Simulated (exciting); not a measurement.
PNF2, space group Cmc2_1, N K edge of atom 7, with 1 P at 1.46 Å and 1 P at 1.52 Å (bent, 140°, site symmetry m); the tensor is averaged over the atoms equivalent by symmetry. Method: exciting, all-electron LAPW+lo, LDA, exchange and screened direct term (singlet BSE), 3×3×3 shifted k points, 39 conduction bands, |G+q| up to 3 bohr⁻¹, full RPA screening with nempty = 71, Lorentzian half width 0.45 eV.

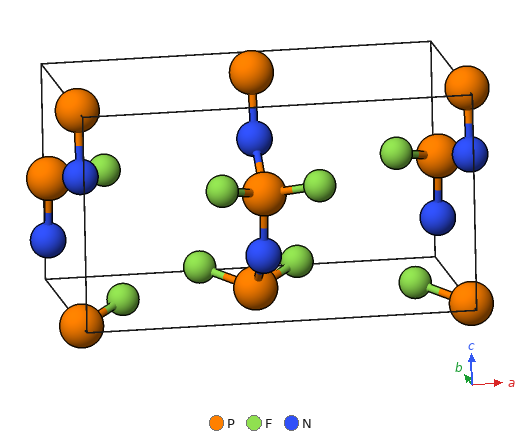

The structure (phosphorus orange, fluorine green, nitrogen blue). Some periodic images of atoms are drawn too.

```xyz
8
Lattice="4.3450 -2.6900 0.0000 4.3450 2.6900 0.0000 0.0000 0.0000 4.8600" Properties=species:S:1:pos:R:3 pbc="T T T"
P     4.3450   -1.9960    2.4300
P     4.3450    1.9960    0.0000
F     5.4312   -1.0814    2.0995
F     3.2587    1.0814    4.5295
F     3.2587   -1.0814    2.0995
F     5.4312    1.0814    4.5295
N     4.3450    2.2327    1.4434
N     4.3450   -2.2327    3.8734
```

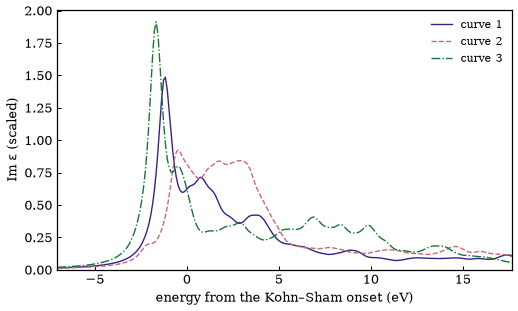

Energy from the Kohn–Sham onset, core level to the lowest empty state found on the meshes used; scaled to the maximum of the polarisation mean.

**Question.** The curves are the diagonal elements of Im ε for ε ∥ a, ∥ b and ∥ c. Which is which?

Curve 1: ε ∥ c, maxima -1.2 eV (1.49), 0.7 eV (0.71) and 3.7 eV (0.42). Curve 2: ε ∥ b, maxima -0.5 eV (0.92), 1.7 eV (0.84) and 2.8 eV (0.84); 2 lower ones aren't listed. Curve 3: ε ∥ a, maxima -1.7 eV (1.91), -0.5 eV (0.80) and 6.9 eV (0.41); 3 lower ones aren't listed. A K edge probes the empty p states along ε, which follow the bonds' lengths and directions.

Measured cost of this study's runs, whether or not they are used above (exciting, LDA, LAPW, PNF2, 8 atoms, k-mesh 3×3×3), all on 4 MPI ranks of Intel Xeon at 2.70GHz, shared host:

| run | empty bands | runs | wall time |
| --- | --- | --- | --- |
| SCF | – | 2 | 14 to 15 min each |
| core-level BSE | 39 | 1 | 34 min |

Each time is that of one step. Some steps read the files of earlier runs, which need not all be listed here.

[Banner, clock and machine lines of the logs are left out without a mark of their own.]

[Logs are printed without paths, hosts, clocks, repeated set-up lines and the standing remarks that a program may print on its own settings, such as how far it seeks lower states.]

[Hosts, paths, dates, database ids (printed as entryN), source tags and the programs' standing remarks are cut or masked in the printed files.]
